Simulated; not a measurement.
# Dielectric function and optical constants of NaScSe2

What colour and refractive index does NaScSe2 have at this level of theory?

Method: DFT, PBE, plane-wave PAW, default files, scalar-relativistic, independent-particle optical response without local fields.

## 1. The starting structure

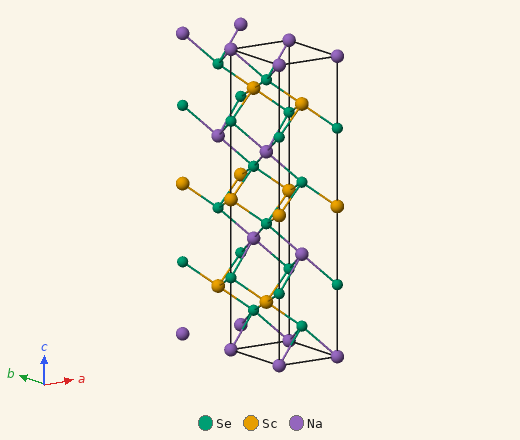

The cell as given, from a free direction (selenium teal, scandium orange, sodium purple). 1×2×1 cells are drawn. This picture shows the conventional cell, with its axes. Bonds to atoms that aren't drawn are left out. Some periodic images of atoms are drawn too.

## 2. Ground state and bands

The self-consistent density comes first; it also tells whether there is a gap, which decides the occupations and the need for a Drude term.

This step: DFT, PBE, plane-wave PAW, default files, scalar-relativistic, ground state.

The input, input.yaml:

```yaml
crystal:
  lattice:
    - [1.9595499654, 1.1313467, 6.90267]
    - [-1.9595499654, 1.1313467, 6.90267]
    - [0.0, -2.2626934, 6.90267]
  atoms:
    - { symbol: Se, position: [0.76042, 0.76042, 0.76042] }
    - { symbol: Se, position: [0.23958, 0.23958, 0.23958] }
    - { symbol: Sc, position: [0.5, 0.5, 0.5] }
    - { symbol: Na, position: [0.0, 0.0, 0.0] }
kpoints:
  mp_grid: { grid: [7, 7, 7] }
  band_path:
    path:
      - [[0.0, 0.0, 0.0], [0.5, 0.0, 0.0], [0.5, 0.18457544, -0.18457544]]
      - [[0.81542456, 0.5, 0.18457544], [0.5, 0.5, 0.5], [0.0, 0.0, 0.0], [0.34228772, 0.0, -0.34228772]]
      - [[0.65771228, 0.34228772, 0.0], [0.5, 0.5, 0.0], [0.65771228, 0.65771228, 0.18457544], [0.5, 0.5, 0.5]]
      - [[0.5, 0.0, 0.0], [0.81542456, 0.34228772, 0.34228772]]
    npoints: 6
scf:
  occupations: { method: fermi_dirac, width: 0.05 }
  n_extra_bands: 8
hamiltonian:
  xc: pbe
  pseudopotentials: { kind: paw }
output:
  forces: true
  stress: true
  populations: true
  write_bands: true
  write_density: true
  write_potential: true
  elf: true
  volumetric_format: npy
```

Started as:

```sh
dft run input.yaml --threads 4 --pin off --max-ram 8192MiB --backend cpu --events-out ev --progress --plain --runs-dir out
```

Numbers of over 12 decimals in the logs are rounded to 6 here.

What it wrote:

```text
basis.fft_grid_basis auto: the FFT boxes are laid along the combinations [[1, -1, 0], [0, 1, 0], [0, -1, 1]] of the cell's own vectors, 3.919, 7.264 and 3.919 Å long. The dense box has 27×50×27 points. Along the cell's own vectors, as sized, it would have 50×50×50, 3.43 times as many. Of the 12 symmetry operations that the crystal satisfies within crystal.symmetry.tolerance (time reversal apart; of a slab, those that [...]
scf.n_extra_bands = 8 over 26 filled bands (N_el = 52.0): the run solves 34 bands
Engine: dft, x86_64-unknown-linux-gnu
Pseudopotentials: kind: paw
Pseudopotential: Se, paw, valence charge 16, recommended cutoff 420 eV (normal), Se.paw
Pseudopotential: Sc, paw, valence charge 11, recommended cutoff 420 eV (normal), Sc.paw
Pseudopotential: Na, paw, valence charge 9, recommended cutoff 420 eV (normal), Na.paw
Functional definition: PBE
  parameter kappa = 0.804
  parameter beta = 0.066725
  exchange = pbe_x(kappa = kappa, mu = beta*pi^2/3)
  correlation = pbe_c(beta = beta)
Crystal: 4 atoms, lattice volume = 91.816 Å³
Basis set: ecut = 420 eV, 1799 PW (Γ), FFT grids on a1−a2, a2, −a2+a3, exchange–correlation on 54×100×54 points (8 copies of the dense FFT grid, shifted against one another)
Bands: 34, of which v1, the nominal top of the filled ones, is band 26 counted from 1 (25 counted from 0)
Symmetry: 12 space group operations
Space group: R-3m (ITA 166), of the structure as read, at distance tolerance 4.5e-5 Å
k-points: 44 of 343
Non-local potential: Se, projectors of the file, l = 0: 2, l = 1: 2, l = 2: 3, l = 3: 1
Non-local potential: Sc, projectors of the file, l = 0: 3, l = 1: 2, l = 2: 3, l = 3: 1
Non-local potential: Na, projectors of the file, l = 0: 3, l = 1: 2, l = 2: 1
PAW form: soft (Blöchl's): semilocal exchange-correlation on the pseudo side does not see the compensation charge
PAW one-centre angular grid: Se, 590 points (default); XC on 64 Gauss nodes
PAW one-centre angular grid: Sc, 590 points (default); XC on 64 Gauss nodes
PAW one-centre angular grid: Na, 110 points (default); XC on 64 Gauss nodes
Initial density: superposition of atomic densities (neutral atoms: chi_scale 0, normalization atom), corrected by the library's trained network
Initial wavefunctions: pseudopotential atomic-orbital guess
Functional: x = pbe(κ = 0.804, μ = 0.219515), c = pbe(β = 0.066725)
SCF iter   1: F=—  HF=-14566.740061 eV  |F-HF|=—  |Δ(HF+E_count)|=         —  Δρ=6.41e-4  dr2=3.02e-4  ethr=1.77e-3  ⟨swp⟩=5.9  Hψ=5938  notcnv=0  defer=16
preconditioner: auto → Resta (q_TF=auto, 2.482 Å⁻¹)  ε∞=4.2  [insulator: Δε(μ)=1.292 eV  Ē_g=8.706 eV  σ=0.050 eV  W_gap=1.00  n_scr=28 (ndim 8)  ℏωp=15.5 eV  f_vac=0.050  D(μ)=0.00/eV (n_scr^D=0)  ε∞_Penn≈4.2]
SCF iter   2: F=—  HF=-14566.739944 eV  |F-HF|=—  |Δ(HF+E_count)|=   1.17e-4  Δρ=3.39e-4  dr2=8.22e-5  ethr=5.81e-7  ⟨swp⟩=2.0  Hψ=2989  notcnv=0  defer=18
SCF iter   3: F=—  HF=-14566.740025 eV  |F-HF|=—  |Δ(HF+E_count)|=   8.09e-5  Δρ=1.28e-4  dr2=1.04e-5  ethr=1.58e-7  ⟨swp⟩=2.0  Hψ=2449  notcnv=0  defer=18
SCF iter   4: F=—  HF=-14566.740028 eV  |F-HF|=—  |Δ(HF+E_count)|=   3.22e-6  Δρ=5.79e-5  dr2=2.64e-6  ethr=1.99e-8  ⟨swp⟩=2.0  Hψ=2449  notcnv=0  defer=18
SCF iter   5: F=—  HF=-14566.740031 eV  |F-HF|=—  |Δ(HF+E_count)|=   2.39e-6  Δρ=1.97e-5  dr2=4.62e-7  ethr=5.08e-9  ⟨swp⟩=2.0  Hψ=2449  notcnv=0  defer=18
SCF iter   6: F=-14566.740031 eV  HF=-14566.740031 eV  |F-HF|=7.18e-9  |Δ(HF+E_count)|=   1.41e-7  Δρ=6.38e-6  dr2=4.92e-8  ethr=1.92e-10  ⟨swp⟩=11.3  Hψ=10716  notcnv=0
SCF 1 converged in 6 iterations: F = -14566.740031 eV  dr2 = 4.92e-8
  Residual-converged pass: ⟨swp⟩=1.0  Hψ=1672  notcnv=0  max |occ|·‖R‖ = 7.0e-9 eV (tolerance 1.0e-8 eV)  dr2=4.92e-8  dr2_onsite=2.57e-8  max |Δocc| = 4.4e-16
  greatest PAW one-centre occupation: 1.000 electrons in one spin orbital (limit 2), on the Se atom at site 1 (counted from 0), in its partial waves of l = 2
NSCF: frozen V_eff on 58 k-points
SCF converged after 6 iterations
Free energy (F): -14566.740031 eV
Harris-Foulkes:  -14566.740031 eV  (|F-HF|=7.18e-9)
Internal energy: -14566.740030 eV  (E = F + TS)
E sigma→0 (E₀):  -14566.740031 eV
Entropy (-TS):   -0.000000 eV (-0.000 meV/atom)
Fermi energy:    7.878829 eV
--- Per-component energies (eV) ---
  E_band       = -1133.810432
  E_kinetic    = 622.372717
  E_local      = -7067.369311  (includes V_loc(G=0)·N_el)
  E_nonlocal   = -997.741481
  E_hartree    = 3201.579378
  E_xc         = -355.079219
  E_vxc        = -380.036651  (∫ρ·V_xc dr)
  E_paw        = -5039.108132  (= ΣΔE_a)
  E_vpaw       = 285.805879  (= ΣTr[D̂ρ^β])
  E_aug_tail   = -0.001223  (compensation charges beyond the density's cutoff)
  E_ewald      = -4931.392759
  E_smearing   = -0.000000  (= −TS)
  E_closure    = 0.000000  (closes the sum)
  Σ components = -14566.740031   (vs F -14566.740031, Δ=0.00e0)
--- Forces (eV/Å), atoms counted from 1 ---
  atom   1  Se    -0.00000000     0.00000000    -0.06147426
  atom   2  Se     0.00000000    -0.00000000     0.06147426
  atom   3  Sc     0.00000000    -0.00000000     0.00000000
  atom   4  Na    -0.00000000     0.00000000    -0.00000000
  max |Σ_I F_I| component: 1.16e-18 eV/Å
--- Stress (GPa, compression-positive) ---
        1.000190       0.000000      -0.000000
        0.000000       1.000190       0.000000
       -0.000000       0.000000       1.028990
  P = ⅓ Tr σ = 1.0098 GPa (10.098 kbar)
--- Band table (eV; the first three rows and the last of 44) ---
  k-point 0: bands = [... 22 lower, 5.5024, 6.8020, 7.2419, 7.2419, 9.1745, 9.1745, 9.3947, 10.6909, ... 4 higher]
  k-point 1: bands = [... 22 lower, 5.5262, 6.1463, 6.8756, 6.8826, 9.1566, 9.5154, 9.5687, 10.6047, ... 4 higher]
  k-point 2: bands = [... 22 lower, 4.6906, 5.5539, 6.3616, 6.3879, 8.9453, 9.8907, 9.9794, 10.6129, ... 4 higher]
  k-point 43: bands = [... 22 lower, 5.5692, 6.0421, 6.1936, 6.7990, 9.1112, 9.5039, 9.8953, 10.4825, ... 4 higher]
--- Löwdin populations: 4 sites ---
  site symbol       q [e]
     0     Se     16.6994
     1     Se     16.6994
     2     Sc     10.1490
     3     Na      8.3371
  spilling = 0.002213 (of n_electrons = 52.000000)
```

Wall time 2.6 s (4 threads of Intel Xeon Platinum 8488C (Sapphire Rapids), shared host); peak memory 0.62 GiB.

This step gave:

- free energy: -14566.7400 eV
- Fermi energy: 7.879 eV
- gap by band count: 1.297 eV
- electrons: 52
- symmetry operations: 12
- pressure: 1.010 GPa
- volume: 91.82 Å³
- gap on the path: 1.268 eV
- least direct gap on the path: 1.933 eV

There is a gap, 1.27 eV on the path, so no carriers' term is needed. The cell is left with a pressure of 1.0 GPa and forces up to 0.06 eV/Å, as it stands unrelaxed at this level.

Electronic bands along the path, in eV, zero at the Fermi level; v1 is the highest filled band, c1 the lowest empty one:

```csv
point,v4,v3,v2,v1,c1,c2,c3,c4
Γ,-2.38,-1.08,-0.64,-0.64,1.30,1.30,1.52,2.81
L,-2.86,-2.42,-2.36,-1.81,0.91,2.13,2.26,3.31
B1,-3.51,-2.82,-2.34,-2.21,1.59,1.96,2.12,2.96
jump to B,-3.51,-2.82,-2.34,-2.21,1.59,1.96,2.12,2.96
Z,-2.34,-2.34,-0.73,-0.73,1.30,1.30,1.68,3.42
Γ,-2.38,-1.08,-0.64,-0.64,1.30,1.30,1.52,2.81
X,-3.68,-2.81,-2.36,-2.24,1.61,2.02,2.09,2.91
jump to Q,-3.68,-2.81,-2.36,-2.24,1.61,2.02,2.09,2.91
F,-2.31,-2.29,-2.12,-1.90,0.63,2.13,2.27,3.50
P1,-2.43,-2.30,-2.16,-1.88,0.69,2.13,2.25,3.42
Z,-2.34,-2.34,-0.73,-0.73,1.30,1.30,1.68,3.42
jump to L,-2.86,-2.42,-2.36,-1.81,0.91,2.13,2.26,3.31
P,-2.43,-2.30,-2.16,-1.88,0.69,2.13,2.25,3.42
```

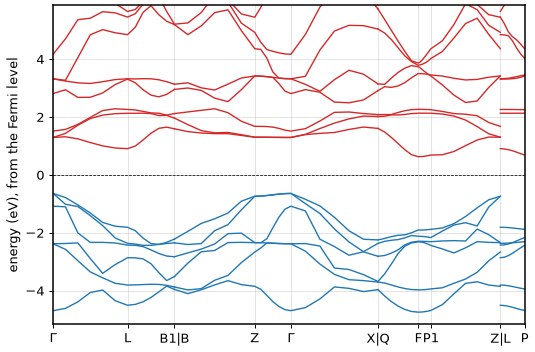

Electronic bands along the path; lines of filled and empty bands in two colours.

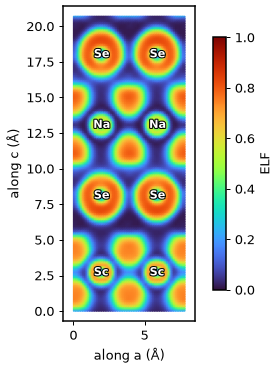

ELF in the ac plane of the conventional cell at fractional y = 0.000, with atoms of Se and Sc and Na within 0.2 Å of it. It is the smooth field of the valence electrons, not physical close to the nuclei. The map starts off the cell's origin, so that atoms lie inside it.

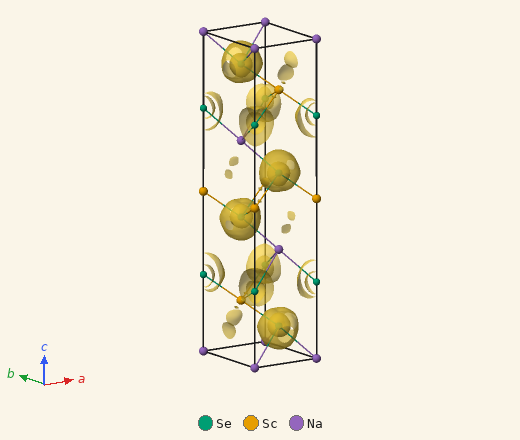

Surface of ELF = 0.74. Bonds to atoms that aren't drawn are left out.

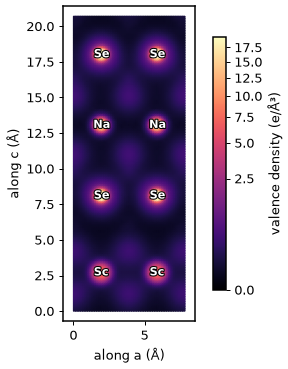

Valence density in the ac plane of the conventional cell at fractional y = 0.000, with atoms of Se and Sc and Na within 0.2 Å of it. It is the smooth field of the valence electrons, not physical close to the nuclei. The map starts off the cell's origin, so that atoms lie inside it. The colour scale is stretched toward low values.

## 3. Spectrum

The spectrum is a sum over vertical transitions between filled and empty bands at the fixed density, so many empty bands are needed.

This step: DFT, PBE, plane-wave PAW, default files, scalar-relativistic, independent-particle optical response without local fields.

input.yaml, the sections that differ from step 2:

```yaml
kpoints:
  mp_grid: { grid: [7, 7, 7] }
scf:
  occupations: { method: fixed }
output:
  optics:
    e_range: [0, 20]
    de: 0.05
    sigma: 0.1
    nscf_kmesh: { grid: [8, 8, 8] }
    bands: { spectra_wanted_up_to: 20 }
# crystal, hamiltonian: as in step 2
```

What it wrote:

```text
[...]
Crystal: 4 atoms, lattice volume = 91.816 Å³
Basis set: ecut = 420 eV, 1799 PW (Γ), FFT grids on a1−a3, a2−a3, a3
Bands: 32, of which v1, the nominal top of the filled ones, is band 26 counted from 1 (25 counted from 0)
Symmetry: 12 space group operations
[...]
k-points: 44 of 343
[...]
SCF iter   1: F=—  HF=-14566.740219 eV  |F-HF|=—  |Δ(HF+E_count)|=         —  Δρ=6.40e-4  dr2=2.96e-4  ethr=1.77e-3  ⟨swp⟩=4.0  Hψ=4833  notcnv=0  defer=90
[...]
SCF iter  10: F=-14566.740042 eV  HF=-14566.740042 eV  |F-HF|=1.82e-12  |Δ(HF+E_count)|=  1.82e-12  Δρ=3.04e-8  dr2=1.05e-12  ethr=1.00e-12  ⟨swp⟩=8.0  Hψ=4674  notcnv=0
SCF 1 converged in 10 iterations: F = -14566.740042 eV  dr2 = 1.05e-12
[...]
NSCF: frozen V_eff on 65 k-points
[...]
output.optics: what the bands over the 72 summed would add to eps1, eps2 and the energy-loss function is held between a lower and an upper bound (6 Lanczos steps). eps1, eps2 and their loss function (loss_summed_bands) are given on every row as the summed bands alone make them. Along an axis, on a row where the two bounds hold the loss function to about 1 % of the greater of itself and 0.5 % of |1/eps|, its cell (loss_completed) is given, with the completed eps1 and eps2 that it is formed of (a cell that is left empty reads nan in the table and null in the record). The two bounds hold it so along every axis on all 401 rows up to 20.000 eV. [rest of the remark cut]
SCF converged after 10 iterations
Free energy (F): -14566.740042 eV
[...]
Internal energy: -14566.740042 eV  (E = F + TS)
E sigma→0 (E₀):  -14566.740042 eV
Fermi energy:    7.241880 eV
[...]
--- Band table (eV; the first three rows and the last of 44) ---
  k-point 0: bands = [... 22 lower, 5.5024, 6.8019, 7.2419, 7.2419, 9.1746, 9.1746, 9.3948, 10.6909, ... 2 higher]
  k-point 1: bands = [... 22 lower, 5.5262, 6.1463, 6.8755, 6.8826, 9.1567, 9.5155, 9.5687, 10.6047, ... 2 higher]
  k-point 2: bands = [... 22 lower, 4.6906, 5.5540, 6.3616, 6.3879, 8.9453, 9.8908, 9.9795, 10.6129, ... 2 higher]
  k-point 43: bands = [... 22 lower, 5.5692, 6.0421, 6.1936, 6.7990, 9.1113, 9.5040, 9.8954, 10.4825, ... 2 higher]
```

Wall time 68 s (4 threads); peak memory 1.8 GiB; 4.3 min of CPU time.

This step gave:

* electronic dielectric constant ε∞, mean over x, y and z (by symmetry where fewer were run): 8.022
* absorption onset, first axis (α over 10⁴ cm⁻¹, or the direct gap if that lies higher): 1.933 eV
* main peak of Im epsilon, first axis: 2.618 eV
* centre of weight of the strongest loss peak in the window: 16.69 eV
* photocurrent from vertical transitions in a film 500 nm thick on a perfect mirror (two passes), AM1.5G, no front reflection, all carriers collected: 16.13 mA/cm²
* least direct gap on the mesh: 1.933 eV
* bands summed: 72
* spectra valid up to: 29.91 eV
* program's estimate of the k-sum error in Im epsilon: 0.07 %
* electrons in the f-sum: 23.02

The Im ε has structure finer than the step of the table below, so its rows give means over 2 eV, whole bins alone (the curve runs from 0 to 20 eV). Peaks (eV: height): E ∥ x or y 2.6: 16.7, 4.2: 11.1, 7.2: 5.79; E ∥ z 2.7: 6.54, 4.3: 11.9, 5.7: 8.22, 7.2: 9.31.

Table of Im ε by photon energy; means over each step:

```csv
photon energy (eV),E ∥ x or y,E ∥ z
2,5.05,1.62
4,7.67,6.93
6,4.86,6.40
8,4.67,4.62
10,2.92,2.82
12,1.44,1.67
14,0.707,0.733
16,0.388,0.472
18,0.269,0.295
```

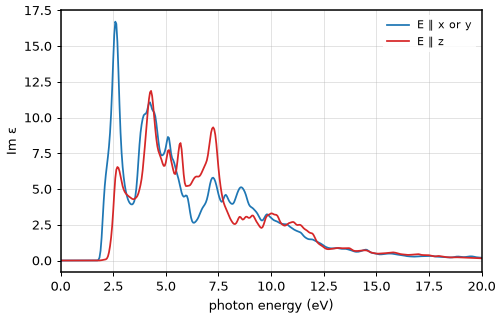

Im ε against photon energy.

The Re ε by photon energy:

```csv
photon energy (eV),E ∥ x or y,E ∥ z
0,8.59,6.89
2,16.1,8.98
4,6.36,10.2
6,-0.607,1.39
8,0.0635,-2.06
10,-1.06,-0.281
12,-1.10,-1.53
14,-0.415,-0.430
16,-0.0793,-0.0883
18,0.234,0.153
20,0.382,0.401
```

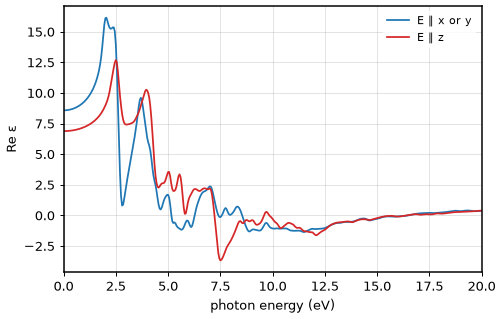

Re ε, plotted against photon energy.

The loss function −Im 1/ε at q → 0 has structure finer than the step of the table below, so its rows give means over 2 eV, whole bins alone (the curve runs from 0 to 20 eV). Peaks (eV: height): E ∥ x or y 16.6: 3.42; E ∥ z 16.5: 2.53, 17.7: 2.93.

The loss function −Im 1/ε at q → 0 by energy loss; means over each step:

```
energy loss (eV)  E ∥ x or y   E ∥ z
               2      0.0275  0.0135
               4      0.0903  0.0727
               6       0.212   0.143
               8       0.210   0.228
              10       0.304   0.342
              12       0.457   0.408
              14        1.07    1.06
              16        2.50    2.08
              18        1.90    2.38
```

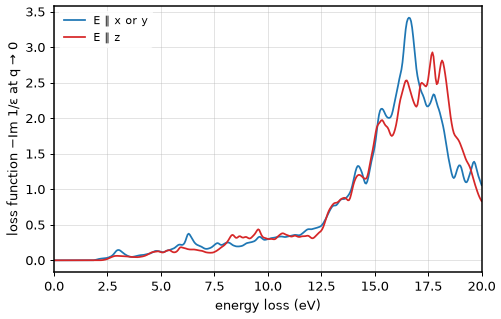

Loss function −Im 1/ε at q → 0 against energy loss.

Refractive index n and extinction k against photon energy:

```
photon energy (eV)  n, E ∥ x or y  k, E ∥ x or y  n, E ∥ z  k, E ∥ z
                 0           2.93              0      2.63         0
                 2           4.03          0.355      3.00   0.00603
                 4           3.03           1.69      3.40      1.16
                 6           1.41           1.61      1.84      1.41
                 8           1.46           1.43     0.917      1.70
                10           1.03           1.45      1.23      1.34
                12          0.600           1.21     0.654      1.40
                14          0.406          0.761     0.426     0.782
                16          0.415          0.501     0.463     0.550
                18          0.540          0.239     0.501     0.312
                20          0.637          0.153     0.644     0.119
```

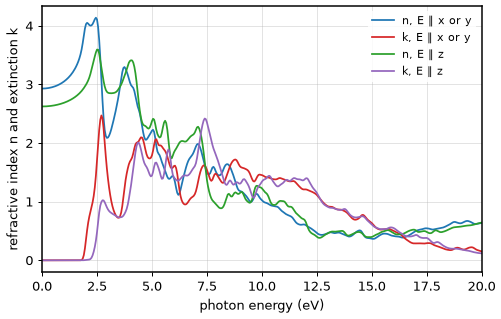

Refractive index n and extinction k, plotted against photon energy.

The reflectivity at normal incidence has structure finer than the step of the table below, so its rows give means over 1 eV, whole bins alone (the curve runs from 0 to 20 eV). Peaks (eV: height): E ∥ x or y 2.6: 46.0, 4.5: 39.9, 5.2: 39.9, 7.4: 31.6, 8.8: 37.0, 12.6: 45.3, 14.8: 36.7; E ∥ z 2.6: 33.3, 4.3: 39.6, 5.8: 36.3, 7.5: 51.1, 12.5: 51.1.

Table of reflectivity at normal incidence by photon energy; means over each step:

```csv
photon energy (eV),E ∥ x or y (%),E ∥ z (%)
1,25.9,21.1
2,35.2,25.9
3,32.0,28.5
4,35.6,33.8
5,37.1,31.0
6,30.1,29.5
7,24.0,35.7
8,27.2,41.7
9,35.1,28.6
10,33.0,27.2
11,37.0,31.9
12,41.8,44.8
13,39.6,40.2
14,33.4,33.1
15,32.2,29.6
16,25.6,22.4
17,15.9,17.3
18,10.7,15.1
19,5.98,8.72
```

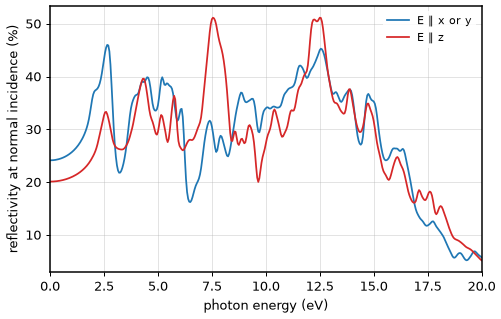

Reflectivity at normal incidence against photon energy.

From ε follow the optical constants at some laser and lamp lines:

```
wavelength (nm)  n xy   k xy  R (%) xy     1/α xy   n z    k z  R (%) z      1/α z
           1550  3.00  0.000      25.1  over 1 mm  2.66  0.000     20.6  over 1 mm
           1064  3.10  0.000      26.3  over 1 mm  2.71  0.000     21.3  over 1 mm
            800  3.31  0.000      28.7  over 1 mm  2.80  0.000     22.4  over 1 mm
            633  3.97  0.228      35.8     220 nm  2.97  0.004     24.6      12 µm
            532  4.05  1.055      39.2      40 nm  3.38  0.123     29.5     344 nm
            450  2.70  2.402      44.5      15 nm  3.15  1.024     31.1      35 nm
            193  1.40  0.975      16.6      16 nm  2.03  1.441     27.9      11 nm
```

Rows near the edge hang on the gap, which this functional as a rule makes too small, and phonon-assisted absorption is left out.

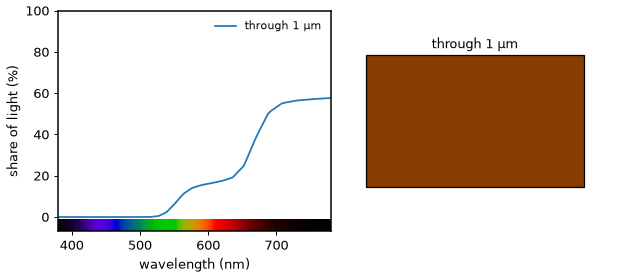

Light through 1 µm across the visible range, with the colour that it makes of daylight (sRGB).

A film 1 µm thick would pass 8 % of daylight and look orange, dark in transmission (x = 0.578, y = 0.421). A larger true gap would move the edge to shorter wavelengths and change the colour.

At 1064 nm the birefringence n(z) − n(x) is -0.391: the crystal is uniaxial negative at this level.

The f-sum over the summed bands holds 23.0 of the cell's 52 electrons outside the frozen cores, 40 of which lie in bands more than 12 eV below the Fermi level, whose transitions come at higher energies. Up to 20 eV the strength has a mean oscillator energy of 5.5 eV, well above the main peak, so higher transitions carry much of it.

(Part 1 of 2 ends here.)

[Logs are printed without paths, hosts, clocks, repeated set-up lines and the standing remarks that a program may print on its own settings, such as how far it seeks lower states.]

[Hosts, paths, dates, database ids (printed as entryN), source tags and the programs' standing remarks are cut or masked in the printed files.]
